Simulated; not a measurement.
# F_O (−1) in a 54-atom cell of MgO (Fm-3m), part 2 of 2

One charge state (−1) of a substitutional impurity in MgO (Fm-3m), run in a cell of 54 host atoms with 1 O taken out and 1 F put in.

Plane-wave PAW DFT, r2SCAN; relaxation and single points of a defect supercell at fixed charge in a uniform background.

So far: Starting point; Relaxation, r2SCAN.

## Step 3: Levels and charges at this geometry

Level of this step: plane-wave PAW DFT, r2SCAN; single point of a charged defect supercell on the structure relaxed with r2SCAN; PAW set soft_1.

The relaxed structure is kept and the sampling changed to a 2×2×2 shifted mesh. This run also reports how far each state near the gap is spread.

The sampling is now a 2×2×2 shifted mesh.

File qm1.point/input.yaml:

```yaml
crystal:
  checkpoint: "../qm1.relax.run"
  host: checkpoint
total_charge: -1
basis:
  ecutwfc: 500
  xc_grid: 2
hamiltonian:
  xc: r2scan
  pseudopotentials: { kind: paw, paw: { folder: soft_1 } }
kpoints:
  mp_grid: { grid: [2, 2, 2], shift: [0.5, 0.5, 0.5] }
scf:
  occupations: { method: fermi_dirac, width: 0.01 }
  max_iter: 60
output:
  forces: true
  eigenvalues: true
  charged_corrections:
    epsilon: 3.24
    static_epsilon: 10.37
    defect_position: [0.5, 0.5, 0.5]
  eigenstates: { localisation: true }
  populations: true
  band_densities: [{ bands: [v1, v1] }, { bands: [c1, c1] }]
  write_density: true
  write_potential: true
  volumetric_format: npy
  elf: true
checkpoint:
  read: "../qm1.relax.run"
  write: "../qm1.point.run"
  compress: false
  write_wavefunctions: false
  write_every: 100000
```

Run with:

```
dft run input.yaml --threads 4 --pin off --max-ram 7536MiB --backend cpu --events-out ev --progress --plain --runs-dir out
```

Numbers of over 12 decimals in the logs are rounded to 6 here.

The log of the run:

```text
[...]
Warning: at least one further symmetry operation maps every atom of the structure, as the run holds it, onto an atom to within 2.62e-5 (fractional), and is not used: no operation is sought that the atoms, as the run holds them, miss by more than 2.00e-5, [...]
crystal.checkpoint: the structure is that of <dir>, a `relax` run, at its step 6: its result, under r2scan at a charge of -1 e; 54 atoms read, 0 with a starting moment; crystal.structure_sha256 for this input is
[...]
Crystal: 54 atoms, lattice volume = 502.776 Å³
Basis set: ecut = 500 eV, 12675 PW (Γ), exchange–correlation on 144×144×144 points (8 copies of the dense FFT grid, shifted against one another)
Bands: 271, of which v1, the nominal top of the filled ones, is band 217 counted from 1 (216 counted from 0)
Symmetry: 1 space group operations
[...]
k-points: 4 of 8 (time reversal used)
[...]
SCF iter   7: F=-67677.651695 eV  HF=-67677.651695 eV  |F-HF|=1.11e-9  |Δ(HF+E_count)|=   1.54e-8  Δρ=1.78e-6  dr2=1.20e-8  dr2_τ=1.70e-9  ethr=2.30e-11  ⟨swp⟩=13.2  Hψ=7234  notcnv=0
SCF 1 converged in 7 iterations: F = -67677.651695 eV  dr2 = 1.20e-8
[...]
SCF converged after 7 iterations
Free energy (F): -67677.651695 eV
[...]
Internal energy: -67677.651695 eV  (E = F + TS)
E sigma→0 (E₀):  -67677.651695 eV
Fermi energy:    14.811944 eV
[...]
--- Forces (eV/Å), atoms counted from 1 ---
  atom   1  Mg    -0.00086956    -0.00151336     0.00112167
  atom   2  O     -0.01043152    -0.01124538    -0.01172833
  [... 9 atoms left out ...]
  atom  12  O      0.12598431    -0.00099033    -0.12615956
  [... 11 atoms left out ...]
  atom  24  O     -0.00021086     0.12520158    -0.12574135
  [... 3 atoms left out ...]
  atom  28  F     -0.00011163     0.00007671    -0.00021740
  atom  29  Mg    -0.01279597    -0.01229785     0.13021083
  atom  30  O      0.09164090     0.09142692    -0.01370319
  [... 2 atoms left out ...]
  atom  33  Mg    -0.01286957     0.13075131    -0.01207233
  [... 1 atom left out ...]
  atom  35  Mg    -0.12971278     0.01256461     0.01308423
  [... 9 atoms left out ...]
  atom  45  Mg     0.12996473    -0.01274978    -0.01290020
  [... 1 atom left out ...]
  atom  47  Mg     0.01269027    -0.12979735     0.01254770
  [... 3 atoms left out ...]
  atom  51  Mg     0.01284694     0.01214411    -0.13000594
  [... 3 atoms left out ...]
  max |Σ_I F_I| component: 1.67e-2 eV/Å
--- Charged-cell corrections in eV (Makov–Payne, q = -1.000 e, ε = 3.240 of the electrons, 10.370 with the ions) ---
[...]
E_corr1          = +0.807157  (monopole, q²α_M/2εL)
  F Makov-Payne    = n/a  (the rows are of the electrons' constant alone; dft place-levels tells what screens the charge)
[...]
--- Band table (eV) ---
[...]
[... further k-points left out ...]
--- Löwdin populations: 54 sites ---
  site symbol       q [e]
     0     Mg      8.4509
     1      O      7.4404
  [... 9 atoms left out ...]
    11      O      7.4427
  [... 11 atoms left out ...]
    23      O      7.4427
  [... 3 atoms left out ...]
    27      F      7.7726
    28     Mg      8.5121
    29      O      7.4426
  [... 2 atoms left out ...]
    32     Mg      8.5122
  [... 1 atom left out ...]
    34     Mg      8.5121
  [... 9 atoms left out ...]
    44     Mg      8.5122
  [... 1 atom left out ...]
    46     Mg      8.5121
  [... 3 atoms left out ...]
    50     Mg      8.5121
  [... 3 atoms left out ...]
  spilling = 0.008704 (of n_electrons = 434.000000)
--- Band densities, each state counted as filled ---
  window                                       electrons  max residual (eV)  cut levels
  bands: [v1, v1]                               2.000000             2.1e-9           0
  bands: [c1, c1]                               2.000000             2.3e-4           0
```

Run time: 64 s. Hardware: 4 threads of Arm Neoverse V1, shared host; peak memory 3.4 GiB; 4.2 min of CPU time.

Under r2SCAN at a 2×2×2 shifted mesh the largest force component on this structure is 0.13 eV/Å, so it isn't at rest in these settings.

From eigenstates.tsv, first k-point; energies on the run's zero. The participation number counts the atoms that a state is spread over, of 54; bands count from 0.

```
spin  band  energy (eV)  occupation  participation  largest share on  share
both   211        7.211        2.00           30.2               O54   0.05
both   212        7.328        2.00           26.6               O54   0.06
both   213        7.328        2.00           26.6               O24   0.06
both   214        7.608        2.00           28.3                O4   0.04
both   215        7.608        2.00           28.3               O20   0.04
both   216       13.565        2.00           50.0               F28   0.05
both   217       15.445        0.00           40.0               F28   0.09
both   218       15.972        0.00           44.4               F28   0.08
both   219       16.368        0.00           50.7               O40   0.03
both   220       16.368        0.00           50.7               O24   0.03
both   221       16.444        0.00           51.5                O2   0.03
```

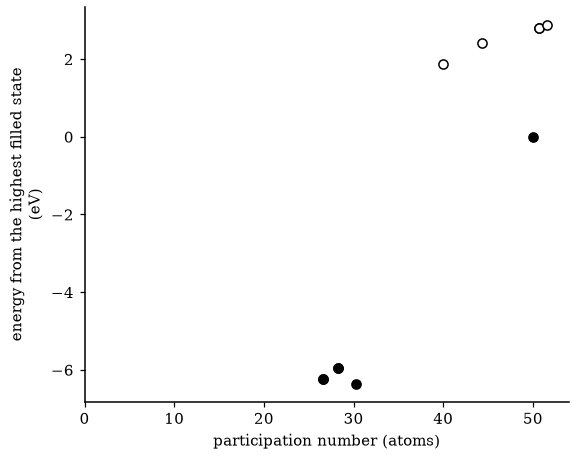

States next to the filling edge at the first k-point: energy against spread. Filled marks are occupied, open marks empty.

Under r2SCAN at the first k-point of a 2×2×2 shifted mesh, the highest filled state is spread over 50 of 54 atoms, and the lowest empty one, 1.88 eV above it, is spread over 40 of 54 atoms.

Valence electrons by atom (Löwdin), nearest atoms first, with the excess over far atoms of the same element, which can also hold differences between inequivalent host sites (the log counts sites from 0):

```
atom  distance from the centre (Å)  electrons  excess
 F28                          0.00      7.773       -
Mg47                          2.19      8.512   0.045
Mg35                          2.19      8.512   0.045
Mg29                          2.19      8.512   0.045
Mg51                          2.19      8.512   0.045
Mg45                          2.19      8.512   0.045
Mg33                          2.20      8.512   0.045
 O24                          2.96      7.443  -0.001
```

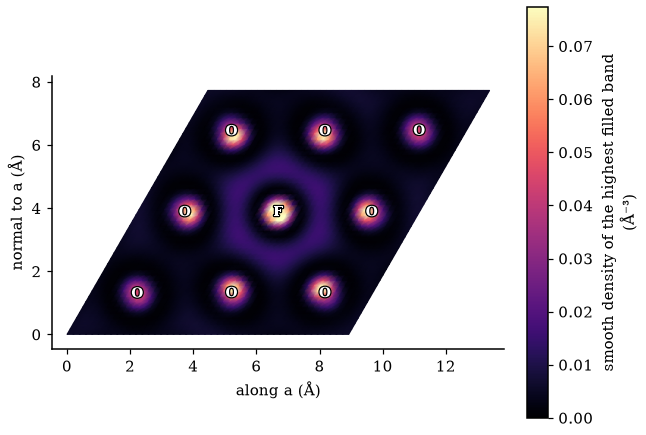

Smooth density of the highest filled band in the ac plane at fractional y = 0.500, through the centre, with atoms of O and F within 0.45 Å of it.

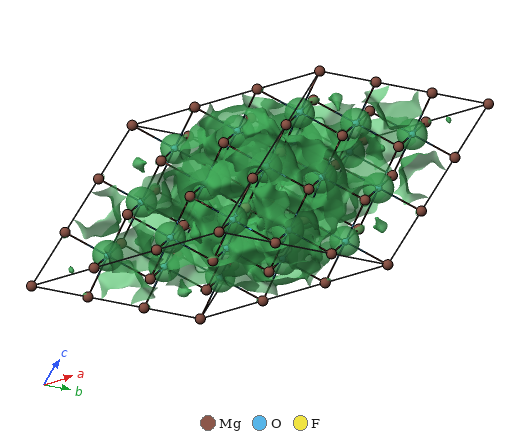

Surface of smooth density of the highest filled band = 0.0033 Å⁻³, which holds about 70 % of the integral of its size. Bonds to atoms that aren't drawn are left out.

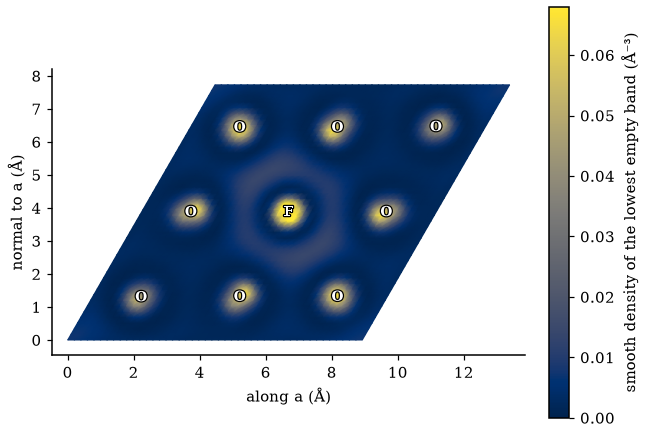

Smooth density of the lowest empty band in the ac plane at fractional y = 0.500, through the centre, with atoms of O and F within 0.45 Å of it.

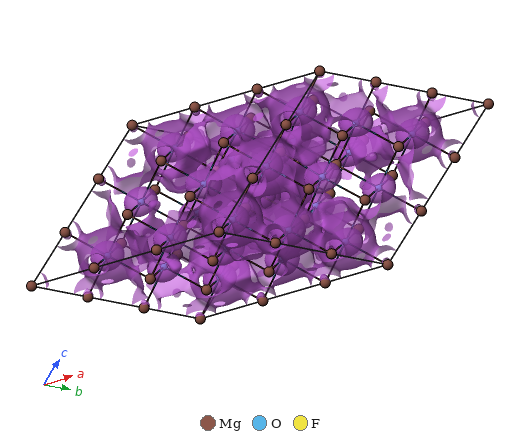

Surface of smooth density of the lowest empty band = 0.0034 Å⁻³, which holds about 70 % of the integral of its size. Bonds to atoms that aren't drawn are left out.

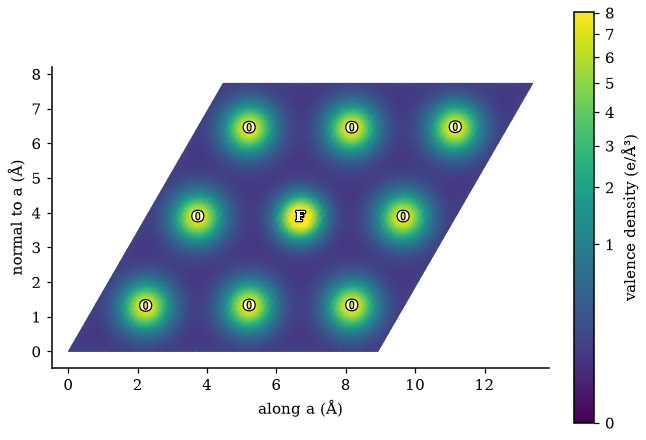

Valence density in the ac plane at fractional y = 0.500, through the centre, with atoms of O and F within 0.45 Å of it. It is the smooth field of the valence electrons, not physical close to the nuclei. The colour scale is stretched toward low values.

From the caveats of place-levels on the r2SCAN run of this state at a 2×2×2 shifted mesh, each cut to its opening words:

- charge −1: how wide its charge is, is not read beside other atoms or cores, and a band state would take no correction
- charge −1: a band-filling correction moves a carrier to the host's band edge, which changes its energy by -1.615 eV
- charge −1: its alignment with the host at atomic sites is doubtful: the cell is too small to show whether the defect's potential has decayed: take a larger one
- charge −1: the host's ions (past the first shell or, of a walk that freed a part, those that it held) aren't shown at rest: they stand up to 0.015 Å off their sites, 0.28 [...]

## Step 4: What came out

* charge: −1
* total moment: none, the run has no spin polarisation
* energy gained in the first finished relaxation of this state as set up: 1.19 eV, from the randomly displaced start
* largest displacement from the ideal sites: 0.09 Å
* neighbours of F28: Mg 2.19, Mg 2.19, Mg 2.19, Mg 2.19, Mg 2.19, Mg 2.19 Å
* move of F28 off its site: 0.00 Å
* highest filled state at the first k-point: spread over 50 of 54 atoms
* lowest empty state at the first k-point: 1.88 eV above it, spread over 40 of 54 atoms

What this shows: At charge −1 the cell relaxes by 1.19 eV from its start (a figure that depends in part on that start) in its first finished relaxation; after the last one (r2SCAN) atoms stand up to 0.09 Å from the ideal sites; at the first k-point the highest filled state is spread over 50 of 54 atoms and the lowest empty one lies 1.88 eV above it. place-levels (r2SCAN) holds charge −1 at 0 μB, and puts (0/−1) at 5.68 eV (with band filling) (no change of the lowest state) above the valence top, with a gap of 5.68 eV. The energy fell by 1.190 eV from the randomly displaced start; against the sites as typed, Mg29 ends farthest off, by 0.09 Å, once the mean shift is taken out. Against a neutral run at the same places, place-levels reads the difference in charge as wide (2.33 Å where it is widest against the cell, wide from 1.26 Å); the carrier so read can be that of either run. Under r2SCAN at a 2×2×2 shifted mesh, the place-levels run that reads this state adds a band-filling term of -1.61 eV, which it does where it finds carriers beyond a band edge of the host. Keep in mind: the images are only 8.9 Å apart; r2SCAN makes the gap too small and tends to spread out bound carriers; force components of up to 0.13 eV/Å remain in a run at the final settings.

[Logs are printed without paths, hosts, clocks, repeated set-up lines and the standing remarks that a program may print on its own settings, such as how far it seeks lower states.]

[Hosts, paths, dates, database ids (printed as entryN), source tags and the programs' standing remarks are cut or masked in the printed files.]

[A defect's name tells the site on which it was built; relaxed atoms can leave that site.]

[For some hosts the program warned that the k-mesh of the response run may be too coarse for force constants and the static dielectric constant; such warnings are not shown here.]
